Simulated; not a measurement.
# Charge state 0 of V_K-H in KTaO3 (Pm-3m), part 2 of 2

Aim: the structure, spin and electronic states of V_K-H in KTaO3 (Pm-3m) with charge 0. The model is a cell of 40 host atoms with 1 K taken out and 1 H put in.

Plane-wave PAW DFT, LDA; relaxation and single points of a defect supercell.

So far: The starting structure; Relaxation, LDA.

### 2. Relaxation, LDA (continued)

Level of this step: plane-wave PAW DFT, LDA; relaxation of all atoms of a defect supercell.

The steps of the relaxation (22 of 24):

```
step  energy less that of the first step (eV)  largest force component (eV/Å)
   1                                   0.0000                          3.9519
   2                                  -1.7614                          1.7803
   3                                  -2.8629                          3.0768
   4                                  -3.7419                          2.7630
   5                                  -4.6466                          1.1704
   6                                  -5.1389                          1.4130
   8                                  -5.5780                          0.5371
   9                                  -5.6663                          0.3506
  10                                  -5.7502                          0.5988
  11                                  -5.8424                          0.3965
  12                                  -5.8981                          0.7483
  13                                  -6.0762                          1.8367
  14                                  -5.6705                          4.1029
  15                                  -6.1896                          0.3477
  16                                  -6.1523                          0.6009
  17                                  -6.2456                          0.1061
  19                                  -6.2569                          0.0522
  20                                  -6.2587                          0.0524
  21                                  -6.2609                          0.1260
  22                                  -6.2616                          0.0751
  23                                  -6.2621                          0.0219
  24                                  -6.2623                          0.0199
```

Relaxation steps 14, 16 were tried and not accepted.

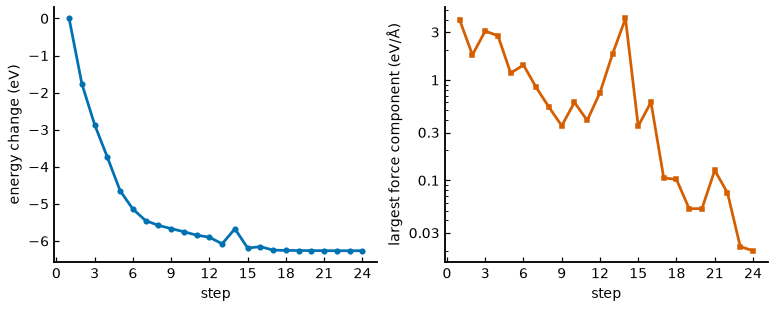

Energy and largest force along the relaxation.

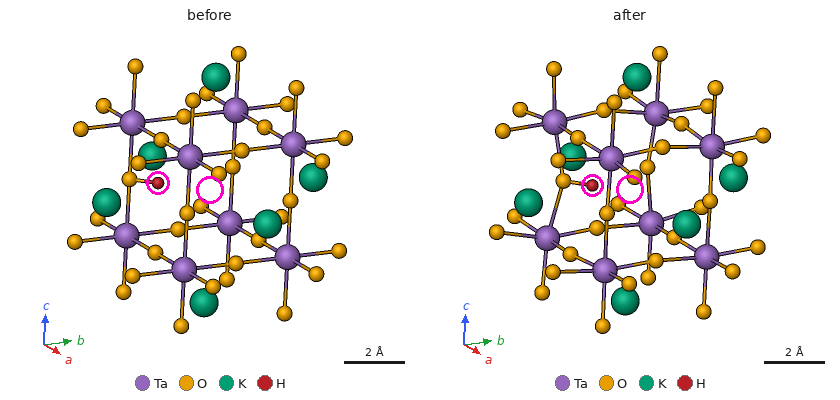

Before and after: the atoms that start within 5 Å of the centre. H40, which moves most, is ringed if it is among them. A ring with no atom in it marks the empty centre.

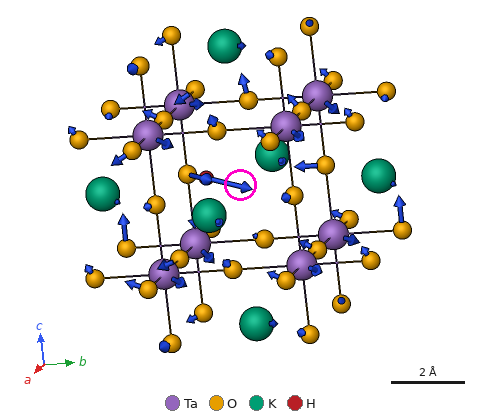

Displacements in the relaxation from the typed sites near the centre, exaggerated, the mean shift taken out; the longest in the cell stands for 0.51 Å. A ring marks the centre wherever it is empty.

The atoms that moved most (Å, from the sites as typed, ahead of the random displacement, the mean shift of all atoms taken out):

```
atom      dx      dy      dz  length
 H40   0.125   0.479  -0.117   0.508
  O3   0.367   0.311   0.000   0.481
 O12   0.015   0.007   0.313   0.314
 O13   0.091  -0.248   0.022   0.265
Ta26  -0.158   0.134  -0.131   0.245
  O7   0.014  -0.030   0.232   0.234
 Ta1  -0.128   0.086  -0.171   0.230
Ta36  -0.164   0.077  -0.142   0.230
```

The relaxed structure:

```xyz
40
Lattice="7.9040 0.0000 0.0000 0.0000 7.9040 0.0000 0.0000 0.0000 7.9040" Properties=species:S:1:pos:R:3 pbc="T T T"
Ta   -0.1350    0.0857   -0.1800
O    -0.0107    1.9195    0.0142
O     0.3598    0.3106    1.9671
O     1.9593   -0.1941   -0.0805
K     1.9061    2.0572    5.9017
Ta   -0.1322    0.1313    3.9141
O     0.0065    1.9457    4.1750
O     0.0578   -0.1107    5.8789
O     1.9778   -0.1544    4.0266
K     1.9542    5.9812    1.9272
Ta   -0.1271    4.0943   -0.0990
O     0.0075    5.9345    0.3047
O     0.0835    3.7038    1.9892
O     1.9372    3.8102    0.0606
K     1.9405    5.9260    5.8355
Ta   -0.1249    4.0629    3.7826
O     0.0773    5.9272    3.8992
O     0.0581    3.9714    5.9572
O     1.9516    3.8535    4.0730
K     5.8386    2.0120    1.9031
Ta    3.7923    0.1138   -0.1355
O     4.0229    1.9379    0.0756
O     4.0314   -0.0605    1.9705
O     5.9515   -0.1680    0.0722
K     5.8483    2.0769    5.9128
Ta    3.7870    0.1340    3.8127
O     4.0325    1.9589    4.0870
O     4.1344   -0.0586    5.9233
O     5.9573   -0.1747    3.8425
K     5.7921    5.9226    1.9257
Ta    3.7702    4.0444   -0.1041
O     3.9895    5.8881    0.1016
O     4.0746    3.8908    1.9775
O     5.9437    3.8265    0.0634
K     5.8199    5.9154    5.8470
Ta    3.7803    4.0284    3.8017
O     3.9764    5.8778    4.0447
O     4.0352    3.8911    5.9622
O     5.9425    3.8757    4.0332
H     0.8175    1.1780    1.8509
```

The largest force component ends at 0.0199 eV/Å, within the tolerance of 0.02 eV/Å. The energy fell by 6.26 eV, counted from the randomly displaced start.

The atoms nearest to the centre after the run:

```csv
atom,distance (Å)
H40,1.412
O3,2.321
O13,2.563
O14,2.652
O2,2.793
O22,2.793
O19,2.815
O33,2.841
O23,2.894
```

Neighbours of the added atoms: H40: O3 0.99, O2 2.15, Ta1 2.49 Å.

### 3. Levels and charges at this geometry

Defect states can disperse in a cell of this size, so the energy is taken again at a 2×2×2 shifted mesh, on the relaxed structure. This run also reports how far each state near the gap is spread.

The sampling is now a 2×2×2 shifted mesh.

The input, q0.point/input.yaml:

```yaml
crystal:
  checkpoint: "../q0.relax.run"
  host: checkpoint
basis:
  ecutwfc: 420
  xc_grid: 2
hamiltonian:
  xc: lda
kpoints:
  mp_grid: { grid: [2, 2, 2], shift: [0.5, 0.5, 0.5] }
scf:
  occupations: { method: fermi_dirac, width: 0.01 }
  max_iter: 60
output:
  forces: true
  eigenvalues: true
  charged_corrections:
    epsilon: 5.45
    static_epsilon: 231.95
    defect_position: [0.25, 0.25, 0.25]
  eigenstates: { localisation: true }
  populations: true
  band_densities: [{ bands: [v1, v1] }, { bands: [c1, c1] }]
  write_density: true
  write_potential: true
  volumetric_format: npy
checkpoint:
  write: "../q0.point.run"
  compress: false
  write_wavefunctions: false
  write_every: 100000
```

Launch:

```console
> dft run input.yaml --threads 2 --pin off --max-ram 3768MiB --backend cpu --events-out ev --progress --plain --runs-dir out
```

Numbers of over 12 decimals in the logs are rounded to 6 here.

What it wrote:

```text
[...]
crystal.checkpoint: the structure is that of <dir>, a `relax` run, at its step 24: its result, under lda at a charge of 0 e; 40 atoms read, 0 with a starting moment; no density is read with it (checkpoint.read); crystal.structure_sha256 for this input is
[...]
Crystal: 40 atoms, lattice volume = 493.780 Å³
Basis set: ecut = 420 eV, 9771 PW (Γ), exchange–correlation on 108×108×108 points (8 copies of the dense FFT grid, shifted against one another)
Bands: 196, of which v1, the nominal top of the filled ones, is band 156 counted from 1 (155 counted from 0)
Symmetry: 1 space group operations
[...]
k-points: 4 of 8 (time reversal used)
[...]
SCF iter   1: F=—  HF=-101322.526804 eV  |F-HF|=—  |Δ(HF+E_count)|=         —  Δρ=2.02e-2  dr2=1.94e0  ethr=1.77e-3  ⟨swp⟩=6.0  Hψ=3275  notcnv=0  defer=11
[...]
SCF iter  10: F=-101322.074693 eV  HF=-101322.074693 eV  |F-HF|=3.07e-9  |Δ(HF+E_count)|=   7.21e-8  Δρ=2.33e-6  dr2=2.77e-8  ethr=3.21e-11  ⟨swp⟩=15.5  Hψ=6524  notcnv=0
SCF 1 converged in 10 iterations: F = -101322.074693 eV  dr2 = 2.77e-8
[...]
SCF converged after 10 iterations
Free energy (F): -101322.074693 eV
[...]
Internal energy: -101322.074693 eV  (E = F + TS)
E sigma→0 (E₀):  -101322.074693 eV
Fermi energy:    9.906113 eV
[...]
--- Forces (eV/Å), atoms counted from 1 ---
  atom   1  Ta     1.03246060    -0.83698252     1.25309980
  atom   2  O     -0.23294201     0.22903986    -0.79169232
  atom   3  O     -0.55495786     0.02154857    -0.19401529
  [... 9 atoms left out ...]
  atom  13  O     -0.50160647     0.68799403    -0.33936171
  atom  14  O     -0.13039077     0.76376788    -0.43187778
  [... 4 atoms left out ...]
  atom  19  O     -0.20716872     0.50326262    -0.63970743
  [... 2 atoms left out ...]
  atom  22  O     -0.56460673     0.24893796    -0.63512760
  atom  23  O     -0.74000542     0.35853918    -0.19484763
  [... 3 atoms left out ...]
  atom  27  O     -0.48739434     0.13848119    -0.64818616
  [... 5 atoms left out ...]
  atom  33  O     -0.75164489     0.39424522    -0.16272484
  [... 6 atoms left out ...]
  atom  40  H      0.01710249    -0.02080430     0.00128391
  max |Σ_I F_I| component: 4.82e-5 eV/Å
--- Band table (eV) ---
[...]
[... further k-points left out ...]
--- Löwdin populations: 40 sites ---
  site symbol       q [e]
     0     Ta     11.4412
     1      O      6.6834
     2      O      6.6835
  [... 9 atoms left out ...]
    12      O      6.6664
    13      O      6.6755
  [... 4 atoms left out ...]
    18      O      6.6947
  [... 2 atoms left out ...]
    21      O      6.6867
    22      O      6.7014
  [... 3 atoms left out ...]
    26      O      6.6963
  [... 5 atoms left out ...]
    32      O      6.6919
  [... 6 atoms left out ...]
    39      H      0.5821
  spilling = 0.005280 (of n_electrons = 312.000000)
--- Band densities, each state counted as filled ---
  window                                       electrons  max residual (eV)  cut levels
  bands: [v1, v1]                               2.000000             3.3e-9           0
  bands: [c1, c1]                               2.000000             1.9e-4           0
```

Wall time 59 s (2 threads of Arm Neoverse V1, shared host); peak memory 1.3 GiB.

The column dr2 measures how far the density is from self-consistency, as an energy; F and HF (Harris–Foulkes) agree once it is small.

Under LDA at a 2×2×2 shifted mesh the largest force component on this structure is 1.67 eV/Å, so it isn't at rest in these settings.

From eigenstates.tsv, first k-point; energies on the run's zero. The participation number counts the atoms that a state is spread over, of 40; bands count from 0.

| spin | band | energy (eV) | occupation | participation | largest share on | share |
| --- | --- | --- | --- | --- | --- | --- |
| both | 150 | 7.587 | 2.00 | 13.1 | O2 | 0.12 |
| both | 151 | 7.746 | 2.00 | 12.8 | O28 | 0.13 |
| both | 152 | 7.942 | 2.00 | 8.8 | O37 | 0.17 |
| both | 153 | 8.005 | 2.00 | 10.6 | O34 | 0.14 |
| both | 154 | 8.077 | 2.00 | 12.8 | O38 | 0.13 |
| both | 155 | 8.103 | 2.00 | 12.6 | O38 | 0.12 |
| both | 156 | 11.698 | 0.00 | 8.1 | Ta6 | 0.29 |
| both | 157 | 11.971 | 0.00 | 12.9 | Ta6 | 0.19 |
| both | 158 | 12.152 | 0.00 | 17.2 | Ta26 | 0.12 |
| both | 159 | 12.208 | 0.00 | 18.9 | Ta6 | 0.09 |
| both | 160 | 12.254 | 0.00 | 14.7 | Ta21 | 0.14 |

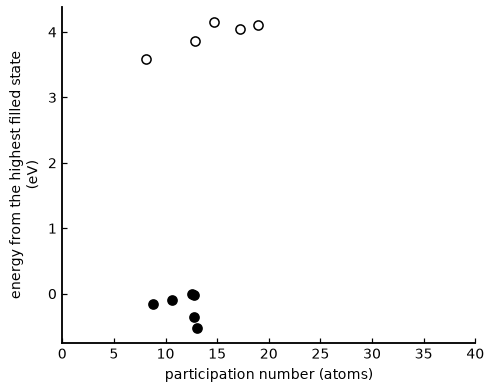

States next to the filling edge at the first k-point: energy against spread. Filled marks are occupied, open marks empty.

Under LDA at the first k-point of a 2×2×2 shifted mesh, the highest filled state is spread over 13 of 40 atoms, and the lowest empty one, 3.60 eV above it, is spread over 8 of 40 atoms.

Valence electrons by atom (Löwdin), nearest atoms first, with the excess over far atoms of the same element, which can also hold differences between inequivalent host sites (the log counts sites from 0):

```
atom  distance from the centre (Å)  electrons  excess
 H40                          1.41      0.582       -
  O3                          2.32      6.684  -0.030
 O13                          2.56      6.666  -0.047
 O14                          2.65      6.676  -0.038
  O2                          2.79      6.683  -0.030
 O22                          2.79      6.687  -0.027
 O19                          2.81      6.695  -0.019
 O33                          2.84      6.692  -0.022
```

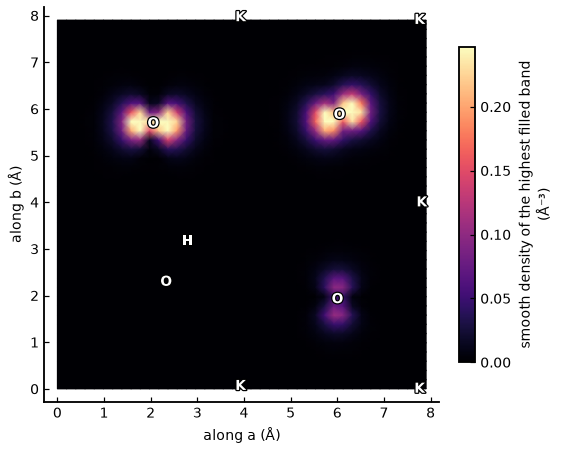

Smooth density of the highest filled band in the ab plane at fractional z = 0.250, through the centre, with atoms of O and K and H within 0.45 Å of it.

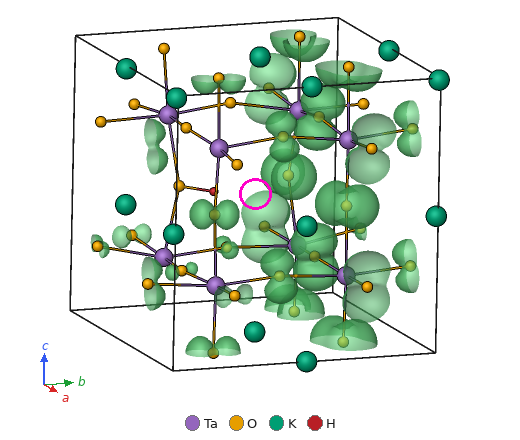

Surface of smooth density of the highest filled band = 0.02 Å⁻³, which holds about 70 % of the integral of its size. A ring marks the centre wherever it is empty.

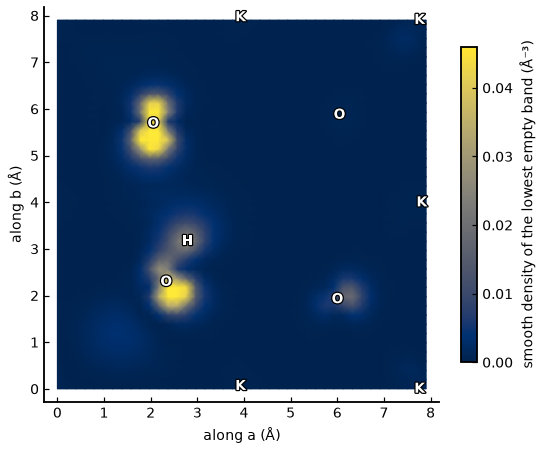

Smooth density of the lowest empty band in the ab plane at fractional z = 0.250, through the centre, with atoms of O and K and H within 0.45 Å of it.

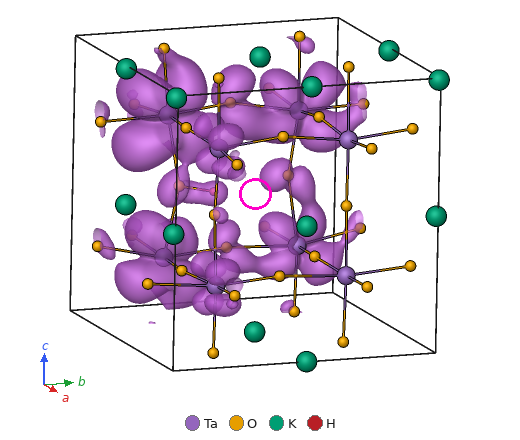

Surface of smooth density of the lowest empty band = 0.012 Å⁻³, which holds about 70 % of the integral of its size. A ring marks the centre wherever it is empty.

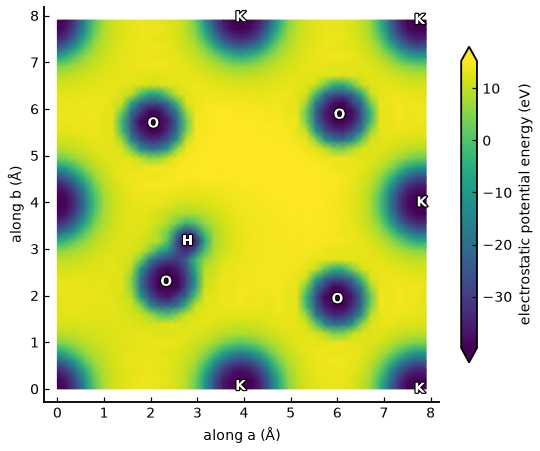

Electrostatic potential energy in the ab plane at fractional z = 0.250, through the centre, with atoms of O and K and H within 0.45 Å of it. With pseudopotentials it is smooth inside the atoms' cores, unlike the true potential.

### 4. Outcome

| Item | Value |
| --- | --- |
| charge | 0 |
| total moment | none, the run has no spin polarisation |
| energy gained in the first finished relaxation of this state as set up | 6.26 eV, from the start as set up |
| largest displacement from the places given at the start | 0.51 Å |
| atoms nearest to the centre | H 1.41, O 2.32, O 2.56, O 2.65, O 2.79, O 2.79, O 2.81, O 2.84 Å |
| highest filled state at the first k-point | spread over 13 of 40 atoms |
| lowest empty state at the first k-point | 3.60 eV above it, spread over 8 of 40 atoms |

**Reading.** At charge 0 the cell relaxes by 6.26 eV from its start (a figure that depends in part on that start) in its first finished relaxation; after the last one (LDA) atoms stand up to 0.51 Å from the places given at the start; at the first k-point the highest filled state is spread over 13 of 40 atoms and the lowest empty one lies 3.60 eV above it. The energy fell by 6.262 eV from the randomly displaced start; against the sites as typed, H40 ends farthest off, by 0.51 Å, once the mean shift is taken out. Atoms in the farther half of the cell moved by 0.11 Å (median): the host may distort by itself, the coarse k-points may move its atoms, or the cell is too small for the defect's strain, so these moves and energies may not be those of an isolated defect. What this leaves open: the images are only 7.9 Å apart; the static dielectric constant is over ten times the electronic one, which points to a soft mode and may be far too large; LDA makes the gap too small and tends to spread out bound carriers; spin–orbit coupling, which can matter with heavy atoms, is left out; force components of up to 1.67 eV/Å remain in a run at the final settings.

[Logs are printed without paths, hosts, clocks, repeated set-up lines and the standing remarks that a program may print on its own settings, such as how far it seeks lower states.]

[Hosts, paths, dates, database ids (printed as entryN), source tags and the programs' standing remarks are cut or masked in the printed files.]

[A defect's name tells the site on which it was built; relaxed atoms can leave that site.]

[For some hosts the program warned that the k-mesh of the response run may be too coarse for force constants and the static dielectric constant; such warnings are not shown here.]
